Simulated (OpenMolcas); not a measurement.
# Ir⁶⁺ among point charges: CASSCF and CASPT2 levels and susceptibility

How does a field of 6 point charges split the states of Ir⁶⁺, and what χT follows?

Program: OpenMolcas 26.06. Level of theory: state-averaged CASSCF and CASPT2, spin-orbit coupling by RASSI with atomic mean-field integrals. These are calculated values, not measurements, unless marked.

### Step 1. The atom as given

* Species: Ir⁶⁺ (iridium, Z = 77, 71 electrons)
* Basis: ANO-RCC-VTZP [8s7p5d3f1g], 84 functions
* Scalar Hamiltonian: DKH2, point nucleus
* Inactive shells: 1s 2s 2p 3s 3p 3d 4s 4p 4d 4f 5s 5p
* Active space: 3 electrons in 5 orbitals (5d)
* Some configurations of this space: 5d³
* Orbitals: optimised for each spin and parity, averaged over all roots

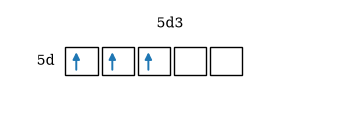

The shells outside the core, filled by Hund's rule for the drawing.

The ion sits among 6 point charges of -1.7 e arranged as an octahedron (Oh), 2.26 Å from the ion.

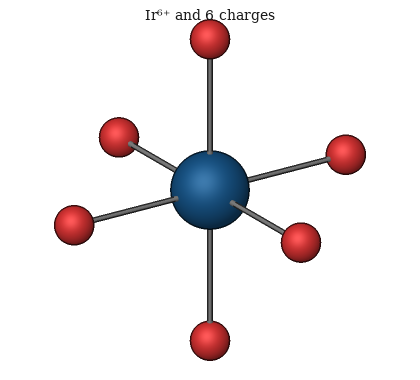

The ion and the point charges (red).

Each step is its own input file, run in one work folder so that later steps find the files of earlier ones. Labels, J, g values, rates, χT and fits are worked out afterwards by a script from the matrices that RASSI stores. The input lists half of the charges; inversion (Group=XYZ) makes the rest.

### Step 2. One- and two-electron integrals

a.inp

```
&GATEWAY
Coord
1

Ir 0.0 0.0 0.0
Basis=ANO-RCC-VTZP
Group=XYZ
NoMove
AngMom=0.0 0.0 0.0
AMFI
XField
3 Angstrom 0
2.260000 0.000000 0.000000 -1.700000
0.000000 2.260000 0.000000 -1.700000
0.000000 0.000000 2.260000 -1.700000
&SEWARD
```

Run with:

```console
$ OMP_NUM_THREADS=1 MOLCAS_MEM=1689 MOLCAS_PROJECT=a pymolcas a.inp > a.log
```

What it wrote:

```text
Basis set label: IR.ANO-RCC...8S7P5D3F1G.

      Electronic valence basis set:
      ------------------
      Associated Effective Charge  77.000000 au
      Associated Actual Charge     77.000000 au
      Nuclear Model: Point charge

      Shell  nPrim  nBasis  Cartesian Spherical Contaminant
         s      24       8        X
         p      21       7        X
         d      15       5                 X
         f      11       3                 X
         g       4       1                 X
                  Relativistic Douglas-Kroll-Hess integrals:
                    - DKH order of Hamiltonian: 2
                    - DKH order of Properties : 0
                  Atomic mean-field integrals
```

### Step 3. Reference wave functions, quartets of even parity, 10 roots

a.inp

```
&RASSCF
FileOrb=start.orb
Symmetry=1
Spin=4
nActEl=3 0 0
Inactive=15 19
Ras2=5 0
CIRoot=10 10 1
SDav=10
CIMx=300
Iter=120 100
PrWF=0.3
OrbListing=Nothing
MaxOrb=0
>>> COPY $Project.JobIph JOB001
```

Run with:

```console
$ OMP_NUM_THREADS=1 MOLCAS_MEM=1689 MOLCAS_PROJECT=a pymolcas a.inp > a.log
```

start.orb holds the contracted functions of the basis, ordered by shell, or the orbitals of the step before.

What it wrote, shortened:

```text
[...]
      Number of active orbitals                  5
[...]
      Spin quantum number                      1.5
[...]
      Active orbitals                            5   0
[...]
      Number of CSFs                            10
      Number of root(s) required                10
[...]
      Convergence after  8 iterations
[...]
      Natural orbitals and occupation numbers for root  1
      sym 1:   1.000000  -0.000000  -0.000000   1.000000   1.000000
      Natural orbitals and occupation numbers for root  2
      sym 1:   1.000000   0.239387   0.760613   0.760613   0.239387
      Natural orbitals and occupation numbers for root  3
      sym 1:   0.456509   0.543491   0.456509   1.000000   0.543491
::    RASSCF root number  1 Total energy: -17816.85354602
::    RASSCF root number  2 Total energy: -17816.83842749
::    RASSCF root number  3 Total energy: -17816.83842749
[...]
::    RASSCF root number  7 Total energy: -17816.82692527
::    RASSCF root number  8 Total energy: -17816.76840933
::    RASSCF root number  9 Total energy: -17816.76840933
::    RASSCF root number 10 Total energy: -17816.76840933
```

### Step 4. Reference wave functions, doublets of even parity, 40 roots

a.inp

```
&RASSCF
FileOrb=start.orb
Symmetry=1
Spin=2
nActEl=3 0 0
Inactive=15 19
Ras2=5 0
CIRoot=40 40 1
SDav=40
CIMx=300
Iter=120 100
PrWF=0.3
OrbListing=Nothing
MaxOrb=0
>>> COPY $Project.JobIph JOB002
```

Run with:

```console
$ OMP_NUM_THREADS=1 MOLCAS_MEM=1689 MOLCAS_PROJECT=a pymolcas a.inp > a.log
```

What it wrote, shortened:

```text
[...]
      Number of active orbitals                  5
[...]
      Spin quantum number                      0.5
[...]
      Active orbitals                            5   0
[...]
      Number of CSFs                            40
      Number of root(s) required                40
[...]
      Convergence after  7 iterations
[...]
      Natural orbitals and occupation numbers for root  1
      sym 1:   0.923723   0.109432   0.126544   0.975744   0.864557
      Natural orbitals and occupation numbers for root  2
      sym 1:   0.918960   0.126544   0.109432   0.866938   0.978126
      Natural orbitals and occupation numbers for root  3
      sym 1:   0.837817   0.189753   0.163854   0.907423   0.901152
::    RASSCF root number  1 Total energy: -17816.77238852
::    RASSCF root number  2 Total energy: -17816.77238852
::    RASSCF root number  3 Total energy: -17816.77043283
[...]
::    RASSCF root number 27 Total energy: -17816.71835578
::    RASSCF root number 28 Total energy: -17816.71835578
::    RASSCF root number 29 Total energy: -17816.67824705
::    RASSCF root number 30 Total energy: -17816.67567022
```

### Step 5. RASSI: spin-orbit coupling between the states

a.inp

```
&RASSI
NrOfJobIphs=2 10 40
1 2 3 4 5 6 7 8 9 10
1 2 3 4 5 6 7 8 9 10 11 12 13 14 15 16 17 18 19 20 21 22 23 24 25 26 27
28 29 30 31 32 33 34 35 36 37 38 39 40
IphNames
JOB001
JOB002
EJob
SpinOrbit
DIPRint=1.0
SOCoupling=1000.0
Subsets=2
Property=9
'ANGMOM' 1 'ANGMOM' 2 'ANGMOM' 3 'MLTPL  1' 1 'MLTPL  1' 2 'MLTPL  1' 3
'AMFI' 1 'AMFI' 2 'AMFI' 3
SOProperty=3
'ANGMOM' 1 'ANGMOM' 2 'ANGMOM' 3
```

What it wrote:

```text
SPIN-FREE ENERGIES:
  (Shifted by EMIN (a.u.) =     -17816.8535460189)

 SF State       Relative EMIN(au)   Rel lowest level(eV)    D:o, cm**(-1)      L_eff

     1             0.0000000000        0.0000000000              0.0000         3.0
     2             0.0151185333        0.4113962494           3318.1345         3.0
     3             0.0151185333        0.4113962494           3318.1345         3.0
     4             0.0151185333        0.4113962494           3318.1345         3.0
     5             0.0266207500        0.7243875101           5842.5793         3.0
     6             0.0266207500        0.7243875101           5842.5793         3.0
     7             0.0266207500        0.7243875101           5842.5793         3.0
    11             0.0811575005        2.2084080933          17812.0125         4.0
    12             0.0811575005        2.2084080933          17812.0125         4.0
    13             0.0831131898        2.2616251091          18241.2367         4.1
    14             0.0831131898        2.2616251091          18241.2367         4.1
    15             0.0831131898        2.2616251091          18241.2367         4.1
    10             0.0851366870        2.3166872728          18685.3430         1.0
     8             0.0851366870        2.3166872728          18685.3430         1.0
     9             0.0851366870        2.3166872728          18685.3430         1.0
    16             0.0879864698        2.3942338154          19310.7980         4.0
    17             0.0923752679        2.5136590951          20274.0279         3.9
    18             0.0923752679        2.5136590951          20274.0279         3.9
    19             0.0923752679        2.5136590951          20274.0279         3.9
    20             0.1060897476        2.8868490992          23284.0083         4.0
    21             0.1060897476        2.8868490992          23284.0083         4.0
    22             0.1060897476        2.8868490992          23284.0083         4.0
    23             0.1065590592        2.8996197174          23387.0102         4.6
    24             0.1065590592        2.8996197174          23387.0102         4.6
    25             0.1065590592        2.8996197174          23387.0102         4.6
    26             0.1142082560        3.1077649654          25065.8149         4.1
    27             0.1142082560        3.1077649654          25065.8149         4.1
    28             0.1177577982        3.2043529316          25844.8494         3.3
    29             0.1177577982        3.2043529316          25844.8494         3.3
    30             0.1177577982        3.2043529316          25844.8494         3.3
    31             0.1209443832        3.2910643249          26544.2239         4.8
    32             0.1209443832        3.2910643249          26544.2239         4.8
    33             0.1209443832        3.2910643249          26544.2239         4.8
    34             0.1272923870        3.4638023077          27937.4497         2.9
    35             0.1272923870        3.4638023077          27937.4497         2.9
    36             0.1272923870        3.4638023077          27937.4497         2.9
    37             0.1351902395        3.6787138241          29670.8280         3.4
    38             0.1351902395        3.6787138241          29670.8280         3.4
    39             0.1752989662        4.7701278768          38473.6760         3.0
    40             0.1778757989        4.8402470669          39039.2254         3.0
Eigenvalues of complex Hamiltonian:
   -----------------------------------
  (Shifted by EMIN (a.u.) =     -17816.8535460189)

 SO State       Relative EMIN(au)   Rel lowest level(eV)    D:o, cm**(-1)     J-value

     1            -0.0594269191        0.0000000003              0.0000         1.1
     2            -0.0594269191        0.0000000000              0.0000         1.3
     3            -0.0594269191        0.0000000003              0.0000         1.1
     4            -0.0594269191        0.0000000000              0.0000         1.3
     5            -0.0237889764        0.9697578237           7821.6243         1.8
     6            -0.0237889764        0.9697578235           7821.6243         2.2
     7            -0.0237889764        0.9697578237           7821.6243         1.8
     8            -0.0237889764        0.9697578235           7821.6243         2.2
     9            -0.0182257958        1.1211396780           9042.6013         2.0
    10            -0.0182257958        1.1211396780           9042.6013         2.0
    11             0.0058565539        1.7764537993          14328.0662         2.8
    12             0.0058565539        1.7764537993          14328.0662         2.8
    13             0.0061229363        1.7837024339          14386.5304         2.7
    14             0.0061229363        1.7837024342          14386.5304         2.9
    15             0.0061229363        1.7837024339          14386.5304         2.7
    16             0.0061229363        1.7837024342          14386.5304         2.9
    17             0.0100006296        1.8892198422          15237.5856         2.8
    18             0.0100006296        1.8892198422          15237.5856         2.8
    19             0.0213707837        2.1986174975          17733.0460         3.2
    20             0.0213707837        2.1986174975          17733.0460         3.3
    21             0.0213707837        2.1986174974          17733.0460         3.0
    22             0.0213707837        2.1986174974          17733.0460         3.0
    23             0.0242987095        2.2782904180          18375.6515         3.1
    24             0.0242987095        2.2782904178          18375.6515         3.2
    25             0.0242987095        2.2782904180          18375.6515         3.1
    26             0.0242987095        2.2782904178          18375.6515         3.2
    27             0.0304053508        2.4444605930          19715.9043         3.5
    28             0.0304053508        2.4444605930          19715.9043         3.5
    29             0.0345398269        2.5569654177          20623.3169         2.6
    30             0.0345398269        2.5569654177          20623.3169         2.6
    31             0.0345398269        2.5569654178          20623.3169         2.5
    32             0.0345398269        2.5569654178          20623.3169         2.4
    33             0.0420360729        2.7609486650          22268.5528         1.0
    34             0.0420360729        2.7609486650          22268.5528         1.0
    35             0.0702890559        3.5297514962          28469.3658         3.0
    36             0.0702890559        3.5297514960          28469.3658         3.2
    37             0.0702890559        3.5297514962          28469.3658         3.0
    38             0.0702890559        3.5297514960          28469.3658         3.2
    39             0.0718416927        3.5720008961          28810.1302         2.8
    40             0.0718416927        3.5720008961          28810.1302         2.8
    41             0.0784199746        3.7510050668          30253.8962         2.8
Weights of the five most important spin-orbit-free states for each spin-orbit state.

 SO State  Total energy (au)           Spin-free states, spin, and weights
 -------------------------------------------------------------------------------------------------------
    1        -0.059427       1 1.5  0.2325    3 1.5  0.1825    2 1.5  0.1064    7 1.5  0.1047    4 1.5  0.0855
    2        -0.059427       1 1.5  0.2325    4 1.5  0.1678    2 1.5  0.1371    6 1.5  0.0985    5 1.5  0.0811
    3        -0.059427       1 1.5  0.2325    3 1.5  0.1802    2 1.5  0.1129    7 1.5  0.1050    4 1.5  0.0813
    4        -0.059427       1 1.5  0.2325    4 1.5  0.1646    2 1.5  0.1427    6 1.5  0.0998    5 1.5  0.0809
    5        -0.023789       1 1.5  0.2370    4 1.5  0.1386    3 1.5  0.1334    2 1.5  0.1270    7 1.5  0.1182
    6        -0.023789       1 1.5  0.2370    2 1.5  0.1388    3 1.5  0.1326    4 1.5  0.1276    5 1.5  0.1086
    7        -0.023789       1 1.5  0.2370    4 1.5  0.1389    3 1.5  0.1335    2 1.5  0.1265    7 1.5  0.1238
    8        -0.023789       1 1.5  0.2370    2 1.5  0.1397    3 1.5  0.1324    4 1.5  0.1269    6 1.5  0.1168
    9        -0.018226       3 1.5  0.1631    2 1.5  0.1631    4 1.5  0.1631    7 1.5  0.1521    5 1.5  0.1521
   10        -0.018226       3 1.5  0.1631    2 1.5  0.1631    4 1.5  0.1631    7 1.5  0.1521    5 1.5  0.1521
   11         0.005857       2 1.5  0.2542    3 1.5  0.2542    4 1.5  0.2542   16 0.5  0.0454    6 1.5  0.0271
   12         0.005857       2 1.5  0.2542    3 1.5  0.2542    4 1.5  0.2542   16 0.5  0.0454    6 1.5  0.0271
```

These steps: 12 s of run time, 1 thread of Intel Xeon Platinum 8488C (Sapphire Rapids), shared host.

Spin-free states, with their symmetry labels:

| state | degeneracy | E (cm-1) | free-ion L (%) |
| --- | --- | --- | --- |
| 4A2 | 1 | 0 | F (100) |
| 4T2 | 3 | 3318 | F (100) |
| 4T1 | 3 | 5843 | F (99) |
| 2E | 2 | 17812 | G (82) |
| 2T1 | 3 | 18241 | G (79) |
| 4T1 | 3 | 18685 | P (99) |
| 2A1 | 1 | 19311 | G (100) |
| 2T2 | 3 | 20274 | G (94) |
| 2T1 | 3 | 23284 | H (56) |
| 2T2 | 3 | 23387 | H (80) |
| 2E | 2 | 25066 | H (61) |
| 2T1 | 3 | 25845 | P (55) |
| 2T1 | 3 | 26544 | H (86) |
| 2T2 | 3 | 27937 | D (76) |
| 2E | 2 | 29671 | D (56) |
| 2A2 | 1 | 38474 | F (100) |
| 2T2 | 3 | 39039 | F (99) |
| 2T1 | 3 | 40078 | F (98) |
| 2E | 2 | 59997 | D (100) |
| 2T2 | 3 | 60663 | D (99) |

With spin-orbit coupling:

| E (cm-1) | Degeneracy | Label | 2S+1 | g |
| --- | --- | --- | --- | --- |
| 0.0 | 4 | Γ8 | 4 |  |
| 7822 | 4 | Γ8 | 4 |  |
| 9043 | 2 | Γ7 | 4 | 1.20 1.20 1.20 |
| 14328 | 2 | Γ6 | 4 | 2.89 2.89 2.89 |
| 14387 | 4 | Γ8 | 4 |  |
| 15238 | 2 | Γ7 | 4 | 3.09 3.09 3.09 |
| 17733 | 4 | Γ8 | 4 |  |
| 18376 | 4 | Γ8 | 4 |  |
| 19716 | 2 | Γ6 | 4 | 4.38 4.38 4.38 |
| 20623 | 4 | Γ8 | 4 |  |
| 22269 | 2 | Γ6 | 4 | 2.12 2.12 2.12 |
| 28469 | 4 | Γ8 | 2 |  |
| 28810 | 2 | Γ6 | 2 | 1.69 1.69 1.69 |
| 30254 | 2 | Γ7 | 2 | 2.73 2.73 2.73 |
| 30278 | 4 | Γ8 | 2 |  |
| 30924 | 4 | Γ8 | 2 |  |
| 31335 | 2 | Γ6 | 2 | 3.42 3.42 3.42 |
| 32029 | 2 | Γ7 | 4 | 2.58 2.58 2.58 |
| 32112 | 4 | Γ8 | 4 |  |
| 36939 | 4 | Γ8 | 2 |  |
| 38181 | 2 | Γ6 | 2 | 1.28 1.28 1.28 |
| 39615 | 4 | Γ8 | 2 |  |
| 39813 | 2 | Γ7 | 2 | 3.84 3.84 3.84 |
| 40984 | 4 | Γ8 | 2 |  |

Principal g values are given for doublets only; a zero marks a field direction without first-order Zeeman splitting.

Powder χT (cm³ K/mol): 0.10 at 2 K, 0.10 at 5 K, 0.10 at 10 K, 0.10 at 20 K, 0.10 at 50 K, 0.11 at 100 K, 0.11 at 150 K, 0.11 at 200 K, 0.11 at 250 K, 0.12 at 300 K.

A ligand-field fit to the states below 45000 cm-1 gives 10Dq = 3395 cm-1, B = 966 cm-1 and C = 4049 cm-1 (C/B = 4.19), with a deviation of 56 cm-1.

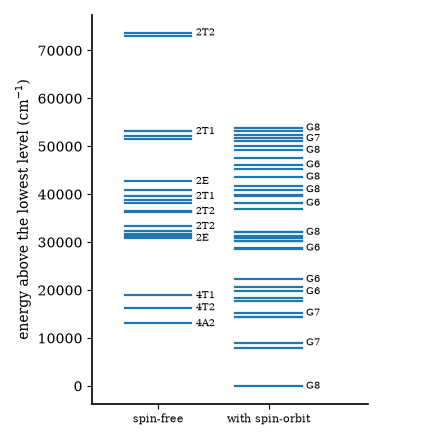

The states in the field without (left) and with (right) spin-orbit coupling.

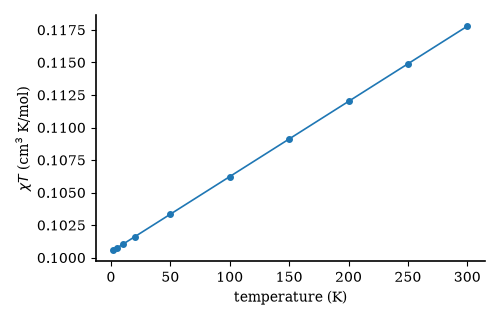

χT against temperature.

Orbitals of the lowest block (energies include the constant potential of the surroundings):

| shell | space | energy (hartree) | mean occupation | ⟨r²⟩ (bohr²) |
| --- | --- | --- | --- | --- |
| 1s | inactive | -2806.9157 | 2.000 | 0.000388 |
| 2s | inactive | -497.3719 | 2.000 | 0.00633 |
| 2p | inactive | -434.2397 | 6.000 | 0.00529 |
| 3s | inactive | -119.2642 | 2.000 | 0.0413 |
| 3p | inactive | -100.3591 | 6.000 | 0.0421 |
| 3d | inactive | -78.5400 | 10.000 | 0.0352 |
| 4s | inactive | -27.2299 | 2.000 | 0.203 |
| 4p | inactive | -20.8824 | 6.000 | 0.229 |
| 4d | inactive | -12.7293 | 10.000 | 0.264 |
| 4f | inactive | -3.6671 | 14.000 | 0.337 |
| 5s | inactive | -4.7800 | 2.000 | 1.06 |
| 5p | inactive | -2.9398 | 6.000 | 1.35 |
| 5d | RAS2 |  | 3.000 | 2.20 |

[end of part 1 of 2]
